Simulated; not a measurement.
# BN: a line through an energy map

How does the energy of BN (R3m, No. 160; 2 atoms in the cell) vary with engineering shear strain yz, at engineering shear strain xz = −14.7 %?

Program: an electronic-structure code. Level of theory: DFT LDA+D3(BJ), scalar-relativistic, plane waves, PAW. These are calculated values, not measurements.

## 1. The system as given

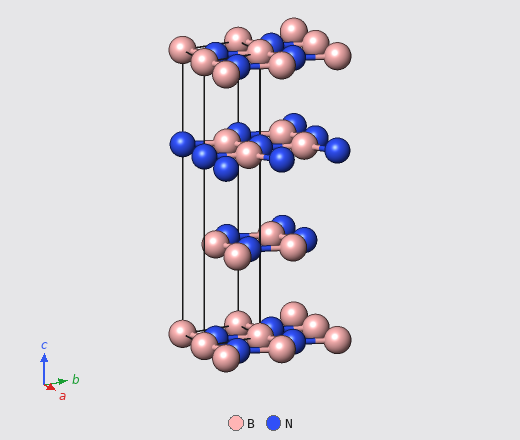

Start, viewed slightly off an axis; boron pink, nitrogen blue. 2×2×1 cells are drawn. Atoms on the faces are drawn again on the opposite ones. The cell drawn here is the conventional one.

As a file:

```
B N
1.0
     1.24123    0.71662    2.98157
    -1.24123    0.71662    2.98157
     0.00000   -1.43325    2.98157
B N
1 1
Cartesian
  0.0000 0.0000 8.9450
  0.0000 0.0000 2.9732
```

It goes back to an entry of the Materials Project, which need not be the stable form.

It is the result of an earlier relaxation at this level (volume 7.96 Å³/atom; gap on the mesh: 3.78 eV).

## 2. What is varied

The energy is mapped over two homogeneous strains; x, y and z are the crystal's own axes (z along the conventional c), which in the input's Cartesian frame point along (-0.50, 0.87, 0.00), (0.87, 0.50, 0.00), (0.00, 0.00, -1.00).

First coordinate, engineering shear strain xz: 7 values from −22.0 %. Second coordinate, engineering shear strain yz: 7 values from −22.0 %.

Nothing else is relaxed (fractional coordinates fixed). Energies count from the relaxed crystal. Points are written as (first, second).

## 3. Grid point (−14.7 %, −22.0 %)

input.yaml reads:

```yaml
crystal:
  lattice:
    - [1.4159137412, 1.0700088547, 3.1392249703]
    - [-1.0665468078, 1.0700088547, 2.993783082]
    - [0.1746834667, -1.0798650446, 2.8116946007]
  atoms:
    - { symbol: B, position: [3.84556e-05, 3.84556e-05, 3.84556e-05] }
    - { symbol: "N", position: [0.3323945444, 0.3323945444, 0.3323945444] }
basis:
  ecutwfc: 520.0
kpoints:
  mp_grid: { grid: [12, 12, 12] }
hamiltonian:
  xc: lda
  dispersion: d3bj
scf:
  occupations: { method: gaussian, width: 0.05 }
output:
  forces: true
  stress: true
  eigenvalues: true
```

Started as:

```bash
> dft run input.yaml --threads 1 --pin off --max-ram 2048MiB --backend cpu --events-out ev --progress --plain --runs-dir out
```

The program printed:

```text
Warning: the engine holds no damping parameters fitted to this dispersion correction and functional, so the run takes those fitted to pbe (hamiltonian.dispersion, under Limitations)
Warning: RAYON_NUM_THREADS=1 ignored (pool sized by the plan → 1); use --threads N
Engine: dft, x86_64-unknown-linux-gnu
Pseudopotentials: kind: paw
Pseudopotential: B, paw, valence charge 3, recommended cutoff 420 eV (normal), B.paw
Pseudopotential: N, paw, valence charge 5, recommended cutoff 420 eV (normal), N.paw
Functional definition: SPW92
  exchange = slater_x
  correlation = pw_c
Crystal: 2 atoms, lattice volume = 15.634 Å³
Basis set: ecut = 520 eV, 429 PW (Γ)
Bands: 8, of which v1, the nominal top of the filled ones, is band 4 counted from 1 (3 counted from 0)
Symmetry: 1 space group operations
Space group: P1 (ITA 1), of the structure as read, at distance tolerance 2.5e-5 Å
k-points: 868 of 1728 (time reversal used)
Non-local potential: B, projectors of the file, l = 0: 2, l = 1: 2, l = 2: 1
Non-local potential: N, projectors of the file, l = 0: 2, l = 1: 2, l = 2: 1
PAW form: soft (Blöchl's): semilocal exchange-correlation on the pseudo side does not see the compensation charge
PAW frozen core: B, regenerated for the run's functional, and the local potential with it (the file was generated under x = pbe(κ = 0.804, μ = 0.2195149727645171), c = pbe(β = 0.06672455060314922))
PAW frozen core: N, regenerated for the run's functional, and the local potential with it (the file was generated under x = pbe(κ = 0.804, μ = 0.2195149727645171), c = pbe(β = 0.06672455060314922))
PAW one-centre angular grid: B, 110 points (default); XC on 64 Gauss nodes
PAW one-centre angular grid: N, 110 points (default); XC on 64 Gauss nodes
Initial density: superposition of atomic densities (neutral atoms: chi_scale 0, normalization atom), corrected by the library's trained network
Initial wavefunctions: pseudopotential atomic-orbital guess
Functional: x = slater, c = lda
SCF iter   1: F=—  HF=-526.618299 eV  |F-HF|=—  |Δ(HF+E_count)|=         —  Δρ=8.65e-3  dr2=8.96e-3  ethr=1.77e-3  ⟨swp⟩=4.1  Hψ=45390  notcnv=0
preconditioner: auto → none  [insulator: Δε(μ)=2.175 eV  Ē_g=18.961 eV  σ=0.050 eV  W_gap=1.00  n_scr=2 (ndim 8)  ℏωp=26.6 eV  f_vac=0.000  D(μ)=0.00/eV (n_scr^D=0)  ε∞_Penn≈3.0]
SCF iter   2: F=—  HF=-526.616462 eV  |F-HF|=—  |Δ(HF+E_count)|=   1.84e-3  Δρ=3.94e-3  dr2=9.76e-4  ethr=1.12e-4  ⟨swp⟩=2.2  Hψ=17300  notcnv=0
SCF iter   3: F=—  HF=-526.616189 eV  |F-HF|=—  |Δ(HF+E_count)|=   2.73e-4  Δρ=1.64e-3  dr2=1.56e-4  ethr=1.22e-5  ⟨swp⟩=2.6  Hψ=10766  notcnv=0
SCF iter   4: F=—  HF=-526.616159 eV  |F-HF|=—  |Δ(HF+E_count)|=   3.04e-5  Δρ=3.52e-4  dr2=7.12e-6  ethr=1.95e-6  ⟨swp⟩=1.0  Hψ=6944  notcnv=0
SCF iter   5: F=—  HF=-526.616158 eV  |F-HF|=—  |Δ(HF+E_count)|=   1.20e-6  Δρ=3.54e-5  dr2=8.12e-8  ethr=8.90e-8  ⟨swp⟩=1.4  Hψ=8062  notcnv=0
SCF iter   6: F=-526.616158 eV  HF=-526.616158 eV  |F-HF|=1.90e-11  |Δ(HF+E_count)|=   1.01e-8  Δρ=2.99e-6  dr2=4.23e-10  ethr=1.01e-9  ⟨swp⟩=2.7  Hψ=24930  notcnv=0
SCF 1 converged in 6 iterations: F = -526.616158 eV  dr2 = 4.23e-10
SCF converged after 6 iterations
Free energy (F): -526.616158 eV
Harris-Foulkes:  -526.616158 eV  (|F-HF|=1.90e-11)
Internal energy: -526.616158 eV  (E = F + TS)
E sigma→0 (E₀):  -526.616158 eV
Fermi energy:    7.866079 eV
--- Per-component energies (eV) ---
  E_band       = -8.126026
  E_kinetic    = 183.968353
  E_local      = -286.807814  (includes V_loc(G=0)·N_el)
  E_nonlocal   = 60.188194
  E_hartree    = 86.537229
  E_xc         = -91.428600
  E_vxc        = -114.029003  (∫ρ·V_xc dr)
  E_paw        = -191.886308  (= ΣΔE_a)
  E_vpaw       = -24.520027  (= ΣTr[D̂ρ^β])
  E_aug_tail   = 0.000008  (compensation charges beyond the density's cutoff)
  E_ewald      = -286.979522
  E_disp       = -0.333575  (pairwise vdW)
  E_core_change = 0.125878  (= ΣΔE_core)
  E_smearing   = -0.000000  (= −TS)
  E_closure    = 0.000000  (closes the sum)
  Σ components = -526.616158   (vs F -526.616158, Δ=0.00e0)
--- Forces (eV/Å), atoms counted from 1 ---
  atom   1  B     -0.09938813     0.01566420    -0.09304191
  atom   2  N      0.09938941    -0.01566420     0.09305123
  max |Σ_I F_I| component: 9.32e-6 eV/Å
--- Stress (GPa, compression-positive) ---
       -5.277701      -3.916267       0.360005
       -3.916267      -6.721007      -5.333457
        0.360005      -5.333458       5.299477
  P = ⅓ Tr σ = -2.2331 GPa (-22.331 kbar)
--- Band table (eV; the first three rows and the last of 868) ---
  k-point 0: bands = ["-11.8337", "2.8968", "4.7511", "4.8233", "12.1765", "17.4975", "17.8607", "19.6192"]
  k-point 1: bands = ["-11.6740", "2.8932", "4.2274", "4.5507", "12.6246", "17.6357", "18.2835", "19.0172"]
  k-point 2: bands = ["-11.2059", "2.7447", "3.0672", "3.9320", "13.6524", "17.3873", "17.8176", "19.8630"]
  k-point 867: bands = ["-11.0424", "-1.0244", "4.7300", "4.8500", "17.3562", "17.5867", "17.7925", "19.4697"]
```

Wall time 14 s (1 thread of AMD EPYC 7R43 (Zen 3), shared host); peak memory 0.55 GiB.

Energy on the map's scale: 26.1 meV/atom.

## 4. Grid point (−14.7 %, −14.7 %)

input.yaml, as its differences from that of step 3:

```diff
@@ -2,5 +2,5 @@
   lattice:
-    - [1.4159137412, 1.0700088547, 3.1392249703]
-    - [-1.0665468078, 1.0700088547, 2.993783082]
-    - [0.1746834667, -1.0798650446, 2.8116946007]
+    - [1.3212792909, 1.0153716294, 3.0866963847]
+    - [-1.1611812581, 1.0153716294, 3.0200473748]
+    - [0.0800490164, -1.13450227, 2.8379588935]
   atoms:
```

Started as:

```bash
> dft run input.yaml --threads 1 --pin off --max-ram 2048MiB --backend cpu --events-out ev --progress --plain --runs-dir out
```

The program printed:

```text
Warning: the engine holds no damping parameters fitted to this dispersion correction and functional, so the run takes those fitted to pbe (hamiltonian.dispersion, under Limitations)
Warning: RAYON_NUM_THREADS=1 ignored (pool sized by the plan → 1); use --threads N
Engine: dft, x86_64-unknown-linux-gnu
Pseudopotentials: kind: paw
Pseudopotential: B, paw, valence charge 3, recommended cutoff 420 eV (normal), B.paw
Pseudopotential: N, paw, valence charge 5, recommended cutoff 420 eV (normal), N.paw
Functional definition: SPW92
  exchange = slater_x
  correlation = pw_c
Crystal: 2 atoms, lattice volume = 15.741 Å³
Basis set: ecut = 520 eV, 431 PW (Γ)
Bands: 8, of which v1, the nominal top of the filled ones, is band 4 counted from 1 (3 counted from 0)
Symmetry: 1 space group operations
Space group: P1 (ITA 1), of the structure as read, at distance tolerance 2.5e-5 Å
k-points: 868 of 1728 (time reversal used)
Non-local potential: B, projectors of the file, l = 0: 2, l = 1: 2, l = 2: 1
Non-local potential: N, projectors of the file, l = 0: 2, l = 1: 2, l = 2: 1
PAW form: soft (Blöchl's): semilocal exchange-correlation on the pseudo side does not see the compensation charge
PAW frozen core: B, regenerated for the run's functional, and the local potential with it (the file was generated under x = pbe(κ = 0.804, μ = 0.2195149727645171), c = pbe(β = 0.06672455060314922))
PAW frozen core: N, regenerated for the run's functional, and the local potential with it (the file was generated under x = pbe(κ = 0.804, μ = 0.2195149727645171), c = pbe(β = 0.06672455060314922))
PAW one-centre angular grid: B, 110 points (default); XC on 64 Gauss nodes
PAW one-centre angular grid: N, 110 points (default); XC on 64 Gauss nodes
Initial density: superposition of atomic densities (neutral atoms: chi_scale 0, normalization atom), corrected by the library's trained network
Initial wavefunctions: pseudopotential atomic-orbital guess
Functional: x = slater, c = lda
SCF iter   1: F=—  HF=-526.633267 eV  |F-HF|=—  |Δ(HF+E_count)|=         —  Δρ=8.67e-3  dr2=9.22e-3  ethr=1.77e-3  ⟨swp⟩=4.2  Hψ=45514  notcnv=0
preconditioner: auto → none  [insulator: Δε(μ)=2.445 eV  Ē_g=18.969 eV  σ=0.050 eV  W_gap=1.00  n_scr=2 (ndim 8)  ℏωp=26.5 eV  f_vac=0.000  D(μ)=0.00/eV (n_scr^D=0)  ε∞_Penn≈2.9]
SCF iter   2: F=—  HF=-526.631374 eV  |F-HF|=—  |Δ(HF+E_count)|=   1.89e-3  Δρ=3.97e-3  dr2=9.94e-4  ethr=1.15e-4  ⟨swp⟩=2.3  Hψ=17361  notcnv=0
SCF iter   3: F=—  HF=-526.631098 eV  |F-HF|=—  |Δ(HF+E_count)|=   2.77e-4  Δρ=1.65e-3  dr2=1.59e-4  ethr=1.24e-5  ⟨swp⟩=2.6  Hψ=10860  notcnv=0
SCF iter   4: F=—  HF=-526.631067 eV  |F-HF|=—  |Δ(HF+E_count)|=   3.11e-5  Δρ=3.55e-4  dr2=7.52e-6  ethr=1.99e-6  ⟨swp⟩=1.0  Hψ=6948  notcnv=0
SCF iter   5: F=—  HF=-526.631066 eV  |F-HF|=—  |Δ(HF+E_count)|=   9.03e-7  Δρ=3.75e-5  dr2=9.77e-8  ethr=9.40e-8  ⟨swp⟩=1.3  Hψ=7948  notcnv=0
SCF iter   6: F=-526.631066 eV  HF=-526.631066 eV  |F-HF|=7.35e-10  |Δ(HF+E_count)|=   1.11e-8  Δρ=4.55e-6  dr2=1.30e-9  ethr=1.22e-9  ⟨swp⟩=2.6  Hψ=25092  notcnv=0
SCF 1 converged in 6 iterations: F = -526.631066 eV  dr2 = 1.30e-9
SCF converged after 6 iterations
Free energy (F): -526.631066 eV
Harris-Foulkes:  -526.631066 eV  (|F-HF|=7.35e-10)
Internal energy: -526.631066 eV  (E = F + TS)
E sigma→0 (E₀):  -526.631066 eV
Fermi energy:    7.823677 eV
--- Per-component energies (eV) ---
  E_band       = -8.979525
  E_kinetic    = 184.127745
  E_local      = -291.357201  (includes V_loc(G=0)·N_el)
  E_nonlocal   = 60.237849
  E_hartree    = 88.313409
  E_xc         = -91.456489
  E_vxc        = -114.064049  (∫ρ·V_xc dr)
  E_paw        = -191.914914  (= ΣΔE_a)
  E_vpaw       = -24.550286  (= ΣTr[D̂ρ^β])
  E_aug_tail   = 0.000008  (compensation charges beyond the density's cutoff)
  E_ewald      = -284.376478
  E_disp       = -0.330874  (pairwise vdW)
  E_core_change = 0.125878  (= ΣΔE_core)
  E_smearing   = -0.000000  (= −TS)
  E_closure    = 0.000000  (closes the sum)
  Σ components = -526.631066   (vs F -526.631066, Δ=0.00e0)
--- Forces (eV/Å), atoms counted from 1 ---
  atom   1  B     -0.04054266     0.01767274    -0.05156271
  atom   2  N      0.04054353    -0.01767448     0.05159222
  max |Σ_I F_I| component: 2.95e-5 eV/Å
--- Stress (GPa, compression-positive) ---
       -3.205452      -1.617464       0.107229
       -1.617464      -4.342090      -4.364637
        0.107229      -4.364638       3.675991
  P = ⅓ Tr σ = -1.2905 GPa (-12.905 kbar)
--- Band table (eV; the first three rows and the last of 868) ---
  k-point 0: bands = ["-11.9301", "2.6783", "4.6860", "4.7195", "11.9837", "17.5533", "17.7461", "19.5087"]
  k-point 1: bands = ["-11.7740", "2.7051", "4.1500", "4.4573", "12.3992", "17.6448", "18.2056", "18.9068"]
  k-point 2: bands = ["-11.3154", "2.6560", "2.9506", "3.8413", "13.3799", "17.2981", "17.7461", "19.8170"]
  k-point 867: bands = ["-11.1903", "-1.0792", "4.6399", "4.7497", "17.2535", "17.5106", "17.7341", "19.3968"]
```

Run time: 15 s. Hardware: 1 thread of AMD EPYC 7R43 (Zen 3), shared host; peak memory 0.56 GiB.

Energy on the map's scale: 18.7 meV/atom.

## 5. Grid point (−14.7 %, −7.3 %)

input.yaml, as its differences from that of step 4:

```diff
@@ -2,5 +2,5 @@
   lattice:
-    - [1.3212792909, 1.0153716294, 3.0866963847]
-    - [-1.1611812581, 1.0153716294, 3.0200473748]
-    - [0.0800490164, -1.13450227, 2.8379588935]
+    - [1.2265157349, 0.9606598648, 3.0340961366]
+    - [-1.2559448141, 0.9606598648, 3.0463474988]
+    - [-0.0147145396, -1.1892140345, 2.8642590176]
   atoms:
```

Started as:

```bash
> dft run input.yaml --threads 1 --pin off --max-ram 2048MiB --backend cpu --events-out ev --progress --plain --runs-dir out
```

The program printed:

```text
Warning: the engine holds no damping parameters fitted to this dispersion correction and functional, so the run takes those fitted to pbe (hamiltonian.dispersion, under Limitations)
Warning: RAYON_NUM_THREADS=1 ignored (pool sized by the plan → 1); use --threads N
Engine: dft, x86_64-unknown-linux-gnu
Pseudopotentials: kind: paw
Pseudopotential: B, paw, valence charge 3, recommended cutoff 420 eV (normal), B.paw
Pseudopotential: N, paw, valence charge 5, recommended cutoff 420 eV (normal), N.paw
Functional definition: SPW92
  exchange = slater_x
  correlation = pw_c
Crystal: 2 atoms, lattice volume = 15.806 Å³
Basis set: ecut = 520 eV, 425 PW (Γ)
Bands: 8, of which v1, the nominal top of the filled ones, is band 4 counted from 1 (3 counted from 0)
Symmetry: 1 space group operations
Space group: P1 (ITA 1), of the structure as read, at distance tolerance 2.5e-5 Å
k-points: 868 of 1728 (time reversal used)
Non-local potential: B, projectors of the file, l = 0: 2, l = 1: 2, l = 2: 1
Non-local potential: N, projectors of the file, l = 0: 2, l = 1: 2, l = 2: 1
PAW form: soft (Blöchl's): semilocal exchange-correlation on the pseudo side does not see the compensation charge
PAW frozen core: B, regenerated for the run's functional, and the local potential with it (the file was generated under x = pbe(κ = 0.804, μ = 0.2195149727645171), c = pbe(β = 0.06672455060314922))
PAW frozen core: N, regenerated for the run's functional, and the local potential with it (the file was generated under x = pbe(κ = 0.804, μ = 0.2195149727645171), c = pbe(β = 0.06672455060314922))
PAW one-centre angular grid: B, 110 points (default); XC on 64 Gauss nodes
PAW one-centre angular grid: N, 110 points (default); XC on 64 Gauss nodes
Initial density: superposition of atomic densities (neutral atoms: chi_scale 0, normalization atom), corrected by the library's trained network
Initial wavefunctions: pseudopotential atomic-orbital guess
Functional: x = slater, c = lda
SCF iter   1: F=—  HF=-526.646948 eV  |F-HF|=—  |Δ(HF+E_count)|=         —  Δρ=8.74e-3  dr2=9.51e-3  ethr=1.77e-3  ⟨swp⟩=4.2  Hψ=45456  notcnv=0
preconditioner: auto → none  [insulator: Δε(μ)=2.781 eV  Ē_g=18.975 eV  σ=0.050 eV  W_gap=1.00  n_scr=2 (ndim 8)  ℏωp=26.4 eV  f_vac=0.000  D(μ)=0.00/eV (n_scr^D=0)  ε∞_Penn≈2.9]
SCF iter   2: F=—  HF=-526.644985 eV  |F-HF|=—  |Δ(HF+E_count)|=   1.96e-3  Δρ=4.02e-3  dr2=1.02e-3  ethr=1.19e-4  ⟨swp⟩=2.2  Hψ=17388  notcnv=0
SCF iter   3: F=—  HF=-526.644703 eV  |F-HF|=—  |Δ(HF+E_count)|=   2.83e-4  Δρ=1.66e-3  dr2=1.64e-4  ethr=1.27e-5  ⟨swp⟩=2.6  Hψ=10849  notcnv=0
SCF iter   4: F=—  HF=-526.644671 eV  |F-HF|=—  |Δ(HF+E_count)|=   3.19e-5  Δρ=3.62e-4  dr2=8.04e-6  ethr=2.05e-6  ⟨swp⟩=1.0  Hψ=6944  notcnv=0
SCF iter   5: F=—  HF=-526.644669 eV  |F-HF|=—  |Δ(HF+E_count)|=   1.46e-6  Δρ=3.91e-5  dr2=1.13e-7  ethr=1.01e-7  ⟨swp⟩=1.3  Hψ=7953  notcnv=0
SCF iter   6: F=-526.644669 eV  HF=-526.644669 eV  |F-HF|=1.49e-9  |Δ(HF+E_count)|=   1.18e-8  Δρ=5.89e-6  dr2=2.35e-9  ethr=1.25e-9  ⟨swp⟩=4.9  Hψ=31862  notcnv=0
SCF 1 converged in 6 iterations: F = -526.644669 eV  dr2 = 2.35e-9
SCF converged after 6 iterations
Free energy (F): -526.644669 eV
Harris-Foulkes:  -526.644669 eV  (|F-HF|=1.49e-9)
Internal energy: -526.644669 eV  (E = F + TS)
E sigma→0 (E₀):  -526.644669 eV
Fermi energy:    7.819752 eV
--- Per-component energies (eV) ---
  E_band       = -9.508319
  E_kinetic    = 184.211014
  E_local      = -294.093313  (includes V_loc(G=0)·N_el)
  E_nonlocal   = 60.266321
  E_hartree    = 89.379606
  E_xc         = -91.471707
  E_vxc        = -114.083157  (∫ρ·V_xc dr)
  E_paw        = -191.931470  (= ΣΔE_a)
  E_vpaw       = -24.567850  (= ΣTr[D̂ρ^β])
  E_aug_tail   = 0.000007  (compensation charges beyond the density's cutoff)
  E_ewald      = -282.801755
  E_disp       = -0.329252  (pairwise vdW)
  E_core_change = 0.125878  (= ΣΔE_core)
  E_smearing   = -0.000000  (= −TS)
  E_closure    = 0.000000  (closes the sum)
  Σ components = -526.644669   (vs F -526.644669, Δ=0.00e0)
--- Forces (eV/Å), atoms counted from 1 ---
  atom   1  B      0.00641019     0.01076828    -0.03231897
  atom   2  N     -0.00641037    -0.01077072     0.03236587
  max |Σ_I F_I| component: 4.69e-5 eV/Å
--- Stress (GPa, compression-positive) ---
       -2.155954       0.259803       0.002730
        0.259803      -2.584859      -3.339005
        0.002730      -3.339006       2.345063
  P = ⅓ Tr σ = -0.7986 GPa (-7.986 kbar)
--- Band table (eV; the first three rows and the last of 868) ---
  k-point 0: bands = ["-11.9899", "2.5458", "4.6524", "4.6580", "11.8718", "17.5846", "17.7067", "19.3995"]
  k-point 1: bands = ["-11.8365", "2.5974", "4.1065", "4.4013", "12.2589", "17.6455", "18.1833", "18.8152"]
  k-point 2: bands = ["-11.3854", "2.6110", "2.8944", "3.7813", "13.1933", "17.2123", "17.7267", "19.8063"]
  k-point 867: bands = ["-11.2804", "-1.1121", "4.5853", "4.6773", "17.2117", "17.4707", "17.6660", "19.3140"]
```

Wall time 25 s (1 thread of AMD EPYC 7R43 (Zen 3), shared host); peak memory 0.56 GiB.

On the map this point reads 11.9 meV/atom.

## 6. Grid point (−14.7 %, 0.0 %)

input.yaml, as its differences from that of step 5:

```diff
@@ -2,5 +2,5 @@
   lattice:
-    - [1.2265157349, 0.9606598648, 3.0340961366]
-    - [-1.2559448141, 0.9606598648, 3.0463474988]
-    - [-0.0147145396, -1.1892140345, 2.8642590176]
+    - [1.1318812846, 0.9060226394, 2.981567551]
+    - [-1.3505792644, 0.9060226394, 3.0726117916]
+    - [-0.1093489899, -1.2438512599, 2.8905233104]
   atoms:
```

Started as:

```bash
> dft run input.yaml --threads 1 --pin off --max-ram 2048MiB --backend cpu --events-out ev --progress --plain --runs-dir out
```

The program printed:

```text
[... 32 lines left out ...]
SCF 1 converged in 6 iterations: F = -526.654378 eV  dr2 = 2.64e-9
SCF converged after 6 iterations
Free energy (F): -526.654378 eV
Harris-Foulkes:  -526.654378 eV  (|F-HF|=1.70e-9)
Internal energy: -526.654378 eV  (E = F + TS)
E sigma→0 (E₀):  -526.654378 eV
Fermi energy:    7.734637 eV
--- Per-component energies (eV) ---
  E_band       = -9.702866
  E_kinetic    = 184.223758
  E_local      = -294.971716  (includes V_loc(G=0)·N_el)
  E_nonlocal   = 60.273811
  E_hartree    = 89.715627
  E_xc         = -91.474498
  E_vxc        = -114.086611  (∫ρ·V_xc dr)
  E_paw        = -191.936081  (= ΣΔE_a)
  E_vpaw       = -24.572787  (= ΣTr[D̂ρ^β])
  E_aug_tail   = 0.000008  (compensation charges beyond the density's cutoff)
  E_ewald      = -282.282455
  E_disp       = -0.328711  (pairwise vdW)
  E_core_change = 0.125878  (= ΣΔE_core)
  E_smearing   = -0.000000  (= −TS)
  E_closure    = 0.000000  (closes the sum)
  Σ components = -526.654378   (vs F -526.654378, Δ=0.00e0)
--- Forces (eV/Å), atoms counted from 1 ---
  atom   1  B      0.03941899    -0.00528621    -0.03375437
  atom   2  N     -0.03941916     0.00528492     0.03380692
  max |Σ_I F_I| component: 5.26e-5 eV/Å
--- Stress (GPa, compression-positive) ---
       -2.245295       1.625646       0.246281
        1.625646      -1.464062      -2.185829
        0.246281      -2.185830       1.550501
  P = ⅓ Tr σ = -0.7196 GPa (-7.196 kbar)
--- Band table (eV; the first three rows and the last of 868) ---
  k-point 0: bands = ["-12.0114", "2.4989", "4.6237", "4.6600", "11.8371", "17.5363", "17.7772", "19.3235"]
  k-point 1: bands = ["-11.8601", "2.5705", "4.0961", "4.3787", "12.1996", "17.6351", "18.2035", "18.7595"]
  k-point 2: bands = ["-11.4147", "2.6093", "2.9012", "3.7493", "13.0894", "17.1943", "17.6938", "19.8166"]
  k-point 867: bands = ["-11.3124", "-1.1230", "4.5643", "4.6433", "17.2193", "17.4655", "17.6076", "19.2543"]
```

Wall time 19 s (1 thread of AMD EPYC 7R43 (Zen 3), shared host); peak memory 0.55 GiB.

Energy on the map's scale: 7.0 meV/atom.

[end of part 1 of 2]
